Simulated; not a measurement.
# How the geometry moves the gap of BaS (Fm-3m)

Aim: gaps of BaS (Fm-3m) at the database cell and after a full relaxation.

Main program and level: unnamed code; PBE, HSE06 and G0W0, plane waves, PAW.

## Step 1: The structure

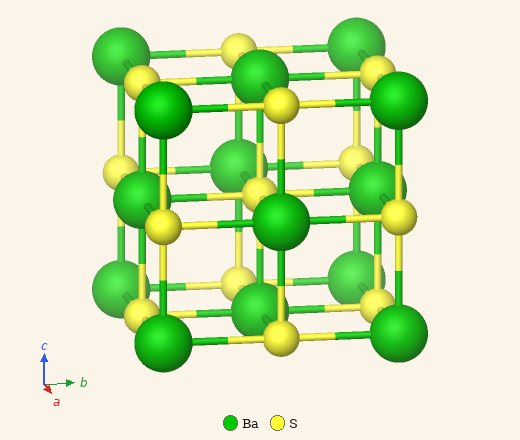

The cell as given, slightly off an axis (barium green, sulfur yellow). This picture shows the conventional cell, with its axes. Some periodic images of atoms are drawn too.

The cell and positions come from the Crystallography Open Database and are kept as given unless a step says otherwise. Spin-orbit coupling is left out unless a step names it.

## Step 2: PBE bands at the given cell

Levels along a band path, at the cheap level, show where the edges lie and whether the meshes to come will hold them.

This step: DFT, PBE, plane waves, PAW; PAW set soft_1.

input.yaml reads:

```yaml
crystal:
  lattice:
    - [0.0, 3.19375, 3.19375]
    - [3.19375, 0.0, 3.19375]
    - [3.19375, 3.19375, 0.0]
  atoms:
    - { symbol: Ba, position: [0.0, 0.0, 0.0] }
    - { symbol: S, position: [0.5, 0.5, 0.5] }
kpoints:
  mp_grid: { grid: [6, 6, 6] }
  band_path:
    path:
      - [[0.0, 0.0, 0.0], [0.5, 0.0, 0.5], [0.625, 0.25, 0.625]]
      - [[0.375, 0.375, 0.75], [0.0, 0.0, 0.0], [0.5, 0.5, 0.5], [0.5, 0.25, 0.75], [0.5, 0.0, 0.5]]
    npoints: 10
hamiltonian:
  xc: pbe
  pseudopotentials: { kind: paw, paw: { folder: soft_1 } }
scf:
  occupations: { method: fermi_dirac, width: 0.02 }
  n_extra_bands: 4
output:
  eigenvalues: true
```

Started as:

```console
$ dft run input.yaml --threads 24 --pin off --max-ram 82944MiB --backend cuda --events-out ev --progress --plain --runs-dir out --devices 1 --max-vram 78GiB
```

Numbers of over 12 decimals in the logs are rounded to 6 here.

What it wrote:

```text
scf.n_extra_bands = 4 over 8 filled bands (N_el = 16.0): the run solves 12 bands
GPUs: using 1 of 1 available (devices: 1).
Engine: dft, aarch64-unknown-linux-gnu
Pseudopotentials: kind: paw
Pseudopotential: Ba, paw, valence charge 10, recommended cutoff 420 eV (normal), soft_1/Ba.paw
Pseudopotential: S, paw, valence charge 6, recommended cutoff 420 eV (normal), soft_1/S.paw
Functional definition: PBE
  parameter kappa = 0.804
  parameter beta = 0.066725
  exchange = pbe_x(kappa = kappa, mu = beta*pi^2/3)
  correlation = pbe_c(beta = beta)
device memory: the entry about to start is reckoned to put 0.7 GiB on a device that reports 163.5 GiB free (of which the cap on the GPU budget leaves the run 78.0 GiB)
GPU FFT provider: cuFFT
GPU libraries: cuBLAS 13.8.1, cuFFT 12.4.0, cuSOLVER 12.3.2
GPU matrix products: emulated (plane waves: as basis.precision tells), large ones in fixed point in workspaces of 1.00 GiB
Crystal: 2 atoms, lattice volume = 65.153 Å³
Basis set: ecut = 420 eV, 1243 PW (Γ)
Bands: 12, of which v1, the nominal top of the filled ones, is band 8 counted from 1 (7 counted from 0)
Symmetry: 48 space group operations
Space group: Fm-3m (ITA 225), of the structure as read, at distance tolerance 4.0e-5 Å
k-points: 16 of 216
Non-local potential: Ba, projectors of the file, l = 0: 3, l = 1: 2, l = 2: 2, l = 3: 2
Non-local potential: S, projectors of the file, l = 0: 2, l = 1: 2, l = 2: 1
PAW form: soft (Blöchl's): semilocal exchange-correlation on the pseudo side does not see the compensation charge
PAW one-centre angular grid: Ba, 194 points (default); XC on 64 Gauss nodes
PAW one-centre angular grid: S, 110 points (default); XC on 64 Gauss nodes
Initial density: superposition of atomic densities (chi_scale 0.1, normalization cell, long waves kept (reshape's long-wave potential 0.00 eV rms))
Initial wavefunctions: pseudopotential atomic-orbital guess
GPU buffer pool allocated for 32768 grid points (all kernels)
GPU transforms: local potential and band sums: pruned to the plane-wave sphere, on 30×32×32
Functional: x = pbe(κ = 0.804, μ = 0.219515), c = pbe(β = 0.066725)
SCF iter   1: F=—  HF=-6856.112798 eV  |F-HF|=—  |Δ(HF+E_count)|=         —  Δρ=2.17e-2  dr2=5.00e-1  ethr=3.10e-3  ⟨swp⟩=11.0  Hψ=1748  notcnv=0
preconditioner: auto → none  [insulator: Δε(μ)=1.834 eV  Ē_g=11.922 eV  σ=0.020 eV  W_gap=1.00  n_scr=14 (ndim 8)  ℏωp=17.2 eV  f_vac=0.000  D(μ)=0.00/eV (n_scr^D=0)  ε∞_Penn≈3.1]
SCF iter   2: F=—  HF=-6856.008424 eV  |F-HF|=—  |Δ(HF+E_count)|=   1.04e-1  Δρ=9.08e-3  dr2=9.62e-2  ethr=3.10e-3  ⟨swp⟩=3.9  Hψ=559  notcnv=0
SCF iter   3: F=—  HF=-6856.014844 eV  |F-HF|=—  |Δ(HF+E_count)|=   6.42e-3  Δρ=4.91e-3  dr2=1.69e-2  ethr=6.01e-4  ⟨swp⟩=2.1  Hψ=306  notcnv=0
SCF iter   4: F=—  HF=-6856.020095 eV  |F-HF|=—  |Δ(HF+E_count)|=   5.25e-3  Δρ=8.97e-4  dr2=8.51e-4  ethr=1.06e-4  ⟨swp⟩=2.5  Hψ=315  notcnv=0
SCF iter   5: F=—  HF=-6856.020695 eV  |F-HF|=—  |Δ(HF+E_count)|=   6.00e-4  Δρ=1.21e-4  dr2=7.49e-6  ethr=5.32e-6  ⟨swp⟩=2.6  Hψ=344  notcnv=0
SCF iter   6: F=—  HF=-6856.020714 eV  |F-HF|=—  |Δ(HF+E_count)|=   1.97e-5  Δρ=2.74e-5  dr2=1.11e-6  ethr=4.68e-8  ⟨swp⟩=2.0  Hψ=307  notcnv=0
SCF iter   7: F=-6856.020714 eV  HF=-6856.020714 eV  |F-HF|=9.62e-9  |Δ(HF+E_count)|=   3.43e-7  Δρ=2.98e-6  dr2=1.13e-8  ethr=6.25e-10  ⟨swp⟩=3.2  Hψ=870  notcnv=0
SCF 1 converged in 7 iterations: F = -6856.020714 eV  dr2 = 1.13e-8
[...]
device memory: the entry about to start is reckoned to put 1.0 GiB on a device that reports 163.4 GiB free (of which the cap on the GPU budget leaves the run 78.0 GiB)
NSCF: frozen V_eff on 62 k-points, pencils in batches of 32, up to order 56
SCF converged after 7 iterations
Free energy (F): -6856.020714 eV
Harris-Foulkes:  -6856.020714 eV  (|F-HF|=9.62e-9)
Internal energy: -6856.020714 eV  (E = F + TS)
E sigma→0 (E₀):  -6856.020714 eV
Fermi energy:    6.907050 eV
--- Per-component energies (eV) ---
  E_band       = -50.713864
  E_kinetic    = 265.773041
  E_local      = -433.876584  (includes V_loc(G=0)·N_el)
  E_nonlocal   = 127.504883
  E_hartree    = 126.782336
  E_xc         = -288.104659
  E_vxc        = -212.072309  (∫ρ·V_xc dr)
  E_paw        = -5803.862163  (= ΣΔE_a)
  E_vpaw       = -51.607572  (= ΣTr[D̂ρ^β])
  E_aug_tail   = -0.000002  (compensation charges beyond the density's cutoff)
  E_ewald      = -850.237565
  E_smearing   = -0.000000  (= −TS)
  E_closure    = -0.000000  (closes the sum)
  Σ components = -6856.020714   (vs F -6856.020714, Δ=0.00e0)
--- Band table (eV; the first three rows and the last of 16) ---
  k-point 0: bands = [... 4 lower, -4.4855, 5.8037, 5.8037, 5.8037, 9.4928, 9.7699, 9.7699, 9.7699]
  k-point 1: bands = [... 4 lower, -3.9967, 5.1848, 5.4888, 5.4888, 9.7694, 10.1560, 10.1560, 10.4521]
  k-point 2: bands = [... 4 lower, -3.4470, 4.3060, 4.9960, 4.9960, 10.2680, 11.2000, 11.2000, 11.9112]
  k-point 15: bands = [... 4 lower, -3.9616, 4.9604, 5.3483, 5.4769, 9.0546, 11.3088, 12.0657, 12.8279]
```

Run time: 1.1 s. Hardware: 1 × NVIDIA GB200 (shared by 2 runs) with 24 threads of Arm Neoverse V2, shared host; peak memory 1.1 GiB.

In the SCF lines HF is the Harris–Foulkes energy and dr2 the Hartree energy of the density residual, in eV; the loop may stop once dr2 is under the threshold and the program's other checks hold. Hψ counts applications of the Hamiltonian.

Numbers from this step:

```
filled bands         : 8
gap                  : 2.206 eV
valence top at       : Γ
conduction bottom at : X
least direct gap     : 2.311 eV
```

The gap is indirect, with the least direct gap 0.10 eV higher.

## Step 3: The relaxed cell

Cell and ions were relaxed with PBE; that run is not shown. It left this cell:

The structure is cubic, space group Fm-3m (No. 225). Conventional cell: a = 6.429 Å, b = 6.429 Å, c = 6.429 Å, α = 90.00°, β = 90.00°, γ = 90.00°. Ba has 6 S at 3.21 Å nearest. Nearest to S lie 6 Ba at 3.21 Å. Farther neighbours and most contacts between anions are not listed.

## Step 4: PBE at the relaxed cell

The cell differs from the one that the last finished run ended in (a 4.517 → 4.546 Å, b 4.517 → 4.546 Å, c 4.517 → 4.546 Å).

input.yaml, as its differences from that of step 2:

```diff
@@ -2,5 +2,5 @@
   lattice:
-    - [0.0, 3.19375, 3.19375]
-    - [3.19375, 0.0, 3.19375]
-    - [3.19375, 3.19375, 0.0]
+    - [0.0, 3.2144944542, 3.2144944542]
+    - [3.2144944542, 0.0, 3.2144944542]
+    - [3.2144944542, 3.2144944542, 0.0]
   atoms:
```

What it wrote:

```text
[...]
GPUs: using 1 of 1 available (devices: 1).
[...]
GPU FFT provider: cuFFT
GPU libraries: cuBLAS 13.8.1, cuFFT 12.4.0, cuSOLVER 12.3.2
[...]
Crystal: 2 atoms, lattice volume = 66.431 Å³
Basis set: ecut = 420 eV, 1291 PW (Γ)
Bands: 12, of which v1, the nominal top of the filled ones, is band 8 counted from 1 (7 counted from 0)
[... 1 set-up line as in the run before ...]
[...]
E sigma→0 (E₀):  -6856.023948 eV
Fermi energy:    6.739839 eV
[...]
--- Band table (eV; the first three rows and the last of 16) ---
  k-point 0: bands = [... 4 lower, -4.6406, 5.6227, 5.6227, 5.6227, 9.2136, 9.5816, 9.5816, 9.5816]
  k-point 1: bands = [... 4 lower, -4.2007, 5.0147, 5.3194, 5.3194, 9.5730, 9.9595, 9.9595, 10.1668]
  k-point 2: bands = [... 4 lower, -3.6800, 4.1545, 4.8422, 4.8422, 10.0607, 10.9791, 10.9791, 11.6145]
  k-point 15: bands = [... 4 lower, -4.1593, 4.7981, 5.1488, 5.2864, 8.8773, 11.0829, 11.7906, 12.5504]
[key lines of the parts left out:]
SCF converged after 7 iterations
Free energy (F): -6856.023948 eV
```

Elapsed: 1.1 s, on 1 × NVIDIA GB200 (shared by 2 runs) with 24 threads; peak memory 1.1 GiB; 1.9 s of CPU time.

Numbers from this step:

```yaml
gap: 2.233 eV
valence_top_at: Γ
conduction_bottom_at: X
least_direct_gap: 2.350 eV
```

The gap is indirect, with the least direct gap 0.12 eV higher.

## Step 5: HSE06 at the relaxed cell

HSE06 mixes in a quarter of exact exchange at short range. Exchange couples all pairs of k points, which makes a full band path dear, so levels are read on the mesh and at chosen points.

This step: DFT, HSE06, plane waves, PAW; PAW set soft_1.

input.yaml, the sections that differ from step 4:

```yaml
kpoints:
  mp_grid: { grid: [4, 4, 4] }
  band_path:
    path:
      - [0.0, 0.0, 0.0]
      - [0.5, 0.0, 0.5]
      - [0.625, 0.25, 0.625]
      - [0.375, 0.375, 0.75]
      - [0.5, 0.5, 0.5]
      - [0.5, 0.25, 0.75]
    npoints: 1
hamiltonian:
  xc: hse06
  pseudopotentials: { kind: paw, paw: { folder: soft_1 } }
scf:
  occupations: { method: fixed }
  n_extra_bands: 4
# crystal, output: as in step 4
```

What it wrote:

```text
[...]
GPUs: using 1 of 1 available (devices: 1).
[...]
davidson cushion auto → on  (no smearing: the cushion is to keep the highest requested band from converging to the state above it; pin scf.eigensolver.cushion to override)
[...]
GPU FFT provider: cuFFT
GPU libraries: cuBLAS 13.8.1, cuFFT 12.4.0, cuSOLVER 12.3.2
[...]
Crystal: 2 atoms, lattice volume = 66.431 Å³
Basis set: ecut = 420 eV, 1291 PW (Γ)
[...]
Internal energy: -6861.622768 eV  (E = F + TS)
E sigma→0 (E₀):  -6861.622768 eV
Fermi energy:    4.977851 eV
[...]
--- Band table (eV; the first three rows and the last of 8) ---
  k-point 0: bands = [... 4 lower, -6.3598, 4.9779, 4.9779, 4.9779, 9.5427, 9.9787, 9.9787, 9.9787]
  k-point 1: bands = [... 4 lower, -5.4057, 3.8460, 4.3870, 4.3870, 10.1080, 10.8642, 10.8642, 11.3730]
  k-point 2: bands = [... 4 lower, -4.9036, 3.0256, 3.9269, 3.9269, 11.4882, 11.6953, 12.5449, 12.5449]
  k-point 7: bands = [... 4 lower, -5.5679, 3.8631, 4.4940, 4.4940, 10.3019, 10.3019, 12.4536, 12.9993]
[key lines of the parts left out:]
Free energy (F): -6861.622768 eV
```

Wall time 3.1 s (1 × NVIDIA GB200 (shared by 2 runs) with 24 threads); peak memory 1.2 GiB.

This step gave:

| Item | Value |
| --- | --- |
| gap | 3.142 eV |
| valence top at | Γ |
| conduction bottom at | X |
| least direct gap | 3.282 eV |

The gap stands +0.91 eV against PBE.

## Step 6: G0W0 at the relaxed cell

G0W0 replaces the xc potential by the self-energy, built once from these orbitals. Only a window of levels is corrected, while the sums run over the empty bands that the input names. This step takes PAW set soft_1 files.

This step: G0W0 on PBE, plane waves, PAW; PAW set soft_1.

input.yaml reads:

```yaml
crystal:
  lattice:
    - [0.0, 3.2144944542, 3.2144944542]
    - [3.2144944542, 0.0, 3.2144944542]
    - [3.2144944542, 3.2144944542, 0.0]
  atoms:
    - { symbol: Ba, position: [0.0, 0.0, 0.0] }
    - { symbol: S, position: [0.5, 0.5, 0.5] }
kpoints:
  mp_grid: { grid: [4, 4, 4] }
hamiltonian:
  xc: pbe
  pseudopotentials: { kind: paw, paw: { folder: soft_1 } }
scf:
  occupations: { method: fixed }
gw:
  n_empty_bands: 198
  ecut_chi: 120
  qp_bands: [v2, c2]
  qp_kpoints: band_edges
  screening: { model: contour_deformation }
```

What it wrote:

```text
GPUs: using 1 of 1 available (devices: 1).
[...]
GPU FFT provider: cuFFT
GPU libraries: cuBLAS 13.8.1, cuFFT 12.4.0, cuSOLVER 12.3.2
[...]
Crystal: 2 atoms, lattice volume = 66.431 Å³
Basis set: ecut = 420 eV, 1291 PW (Γ)
Bands: 12, of which v1, the nominal top of the filled ones, is band 8 counted from 1 (7 counted from 0)
[... 1 set-up line as in the run before ...]
[...]
k-points: 8 of 64
[...]
2    10     11.1904    -6.9349    -4.3866   -11.8812  0.7592    11.7556    11.7501  root
[...]
7     7      5.1908   -17.2020     2.2300   -14.0054  0.7518     4.2039     4.2242  root
     7     8      5.1908   -17.2020     2.2300   -14.0054  0.7518     4.2039     4.2242  root
     7     9      9.9028    -5.7421    -4.0147   -10.2565  0.7872    10.4058    10.4025  root
     7    10      9.9028    -5.7421    -4.0147   -10.2565  0.7872    10.4058    10.4025  root
[key lines of the parts left out:]
SCF converged after 7 iterations
Free energy (F): -6856.020114 eV
Fermi energy:    5.627417 eV
```

Wall time 2.6 s (1 × NVIDIA GB200 (shared by 2 runs) with 24 threads); peak memory 1.3 GiB; 8.1 s of CPU time.

Numbers from this step:

| Quantity | Value |
| --- | --- |
| bands summed | 206 |
| RPA ε∞ on this mesh (eigenvalues) | 4.586, 4.586, 4.586 |
| plane waves in the screening matrix | 181 |
| G0W0 gap on the mesh | 3.447 eV |
| k of the valence top | 0, 0, 0 |
| k of the conduction bottom | 0, -0.5, -0.5 |
| starting gap on the mesh | 2.230 eV |
| least direct G0W0 gap on the computed points | 3.590 eV |

The gap on the mesh goes from 2.23 eV to 3.45 eV, a correction of +1.22 eV. Between the two edge states, bare exchange in place of the xc potential would open the gap by 6.91 eV, and correlation takes back 5.69 eV.

## Step 7: G0W0 at the given cell

input.yaml, the sections that differ from step 6:

```yaml
crystal:
  lattice:
    - [0.0, 3.19375, 3.19375]
    - [3.19375, 0.0, 3.19375]
    - [3.19375, 3.19375, 0.0]
  atoms:
    - { symbol: Ba, position: [0.0, 0.0, 0.0] }
    - { symbol: S, position: [0.5, 0.5, 0.5] }
gw:
  n_empty_bands: 194
  ecut_chi: 120
  qp_bands: [v2, c2]
  qp_kpoints: band_edges
  screening: { model: contour_deformation }
# kpoints, hamiltonian, scf: as in step 6
```

What it wrote:

```text
GPUs: using 1 of 1 available (devices: 1).
[...]
GPU FFT provider: cuFFT
GPU libraries: cuBLAS 13.8.1, cuFFT 12.4.0, cuSOLVER 12.3.2
[...]
Crystal: 2 atoms, lattice volume = 65.153 Å³
Basis set: ecut = 420 eV, 1243 PW (Γ)
Bands: 12, of which v1, the nominal top of the filled ones, is band 8 counted from 1 (7 counted from 0)
[... 1 set-up line as in the run before ...]
[...]
k-points: 8 of 64
[...]
2    10     11.4422    -6.9739    -4.4135   -11.9418  0.7622    12.0045    11.9966  root
[...]
7     7      5.3850   -17.2865     2.2283   -14.0996  0.7531     4.4066     4.4264  root
     7     8      5.3850   -17.2865     2.2283   -14.0996  0.7531     4.4066     4.4264  root
     7     9     10.1022    -5.7881    -4.0316   -10.3166  0.7873    10.6019    10.5990  root
     7    10     10.1022    -5.7881    -4.0316   -10.3166  0.7873    10.6019    10.5990  root
[key lines of the parts left out:]
SCF converged after 7 iterations
Free energy (F): -6856.016641 eV
Fermi energy:    5.808615 eV
```

It took 2.7 s on 1 × NVIDIA GB200 (shared by 2 runs) with 24 threads; peak memory 1.3 GiB.

Numbers from this step:

| Item | Value |
| --- | --- |
| bands summed | 202 |
| RPA ε∞ on this mesh (eigenvalues) | 4.646, 4.646, 4.646 |
| plane waves in the screening matrix | 181 |
| G0W0 gap on the mesh | 3.408 eV |
| k of the valence top | 0, 0, 0 |
| k of the conduction bottom | 0, -0.5, -0.5 |
| starting gap on the mesh | 2.202 eV |
| least direct G0W0 gap on the computed points | 3.538 eV |

The gap on the mesh goes from 2.20 eV to 3.41 eV, a correction of +1.21 eV. Between the two edge states, bare exchange in place of the xc potential would open the gap by 6.91 eV, and correlation takes back 5.70 eV.

## Step 8: Together

G0W0 rows are gaps on the mesh, lowered by the amount that the mesh misses the start's edges, a rough step that assumes the same correction there.

| level | given cell (eV) | relaxed cell (eV) | change (eV) |
| --- | --- | --- | --- |
| PBE | 2.21 | 2.23 | +0.03 |
| HSE06 | - | 3.14 | - |
| G0W0@PBE | 3.41 | 3.45 | +0.04 |

## Step 9: Results

- volume change: +2.0 %
- PBE, given cell: 2.21 eV
- PBE, relaxed cell: 2.23 eV
- HSE06, relaxed cell: 3.14 eV
- G0W0@PBE, relaxed cell: 3.45 eV
- G0W0@PBE, given cell: 3.41 eV
- known limits: not at the basis limit; no spin-orbit coupling

In words: Relaxation changes the volume by +2.0 % and the gap by +0.03 eV (PBE) and +0.04 eV (G0W0@PBE). Bands and cutoff are finite, so the gap is not at the basis limit. The miss can reach some tenths of an eV and take either sign; the mesh is an error of its own. The many-body steps are scalar-relativistic: spin-orbit coupling is not in them.

[Paths, hosts, dates, memory and timing lines, banners, echoed tables and standing remarks are left out of the program output.]

[Logs are printed without paths, hosts, clocks, repeated set-up lines and the standing remarks that a program may print on its own settings, such as how far it seeks lower states.]

[Runs of the session that timed out or met a known fault of the program may be left out.]

[Cells called generated may have been cut or substituted from an entry of the Crystallography Open Database or the Materials Project.]

[Hosts, paths, dates, database ids (printed as entryN), source tags and the programs' standing remarks are cut or masked in the printed files.]
